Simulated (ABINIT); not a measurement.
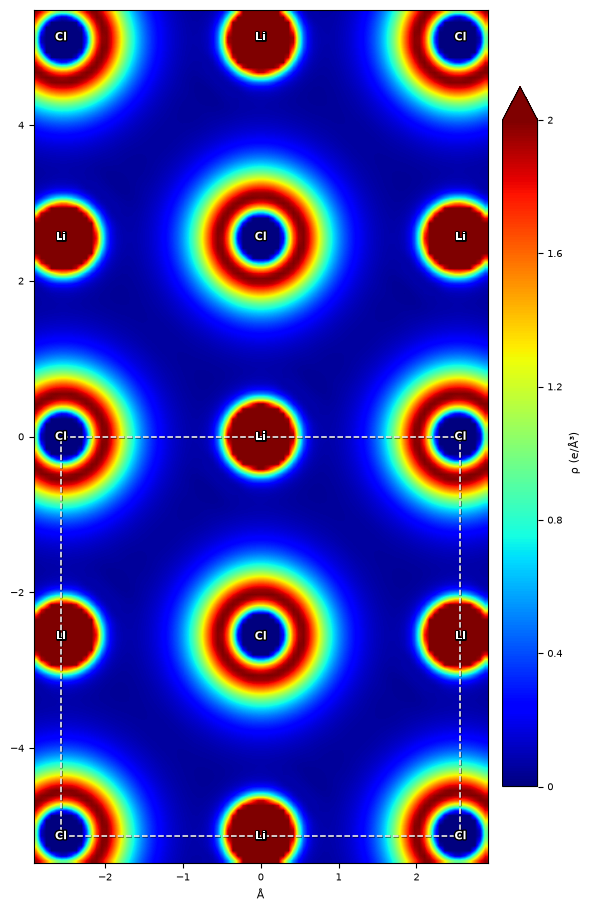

*LiCl. Valence electron density on the (100) plane of the conventional cell.*

Space group Fm-3m.

Computed with ABINIT Kohn-Sham DFT of a periodic cell, BP86, JTH PAW PBE v2.0 in ABINIT.

In a PAW calculation such maps are meaningful between the atoms, not at the nuclei.

Read the bonding off the picture.

- The plane passes through Cl and Li nuclei.
- Li–Cl (2.56 Å): ρ at the midpoint is about 0.22 e/Å³.
- Between the atoms the lowest density in this plane is 0.04 e/Å³.

Timing: the BP86 band structure behind this (2 atoms in its input) needed 39 s on one thread of Arm Neoverse V2. Command: `abinit run.abi > log 2>&1`. The host was shared with other jobs.
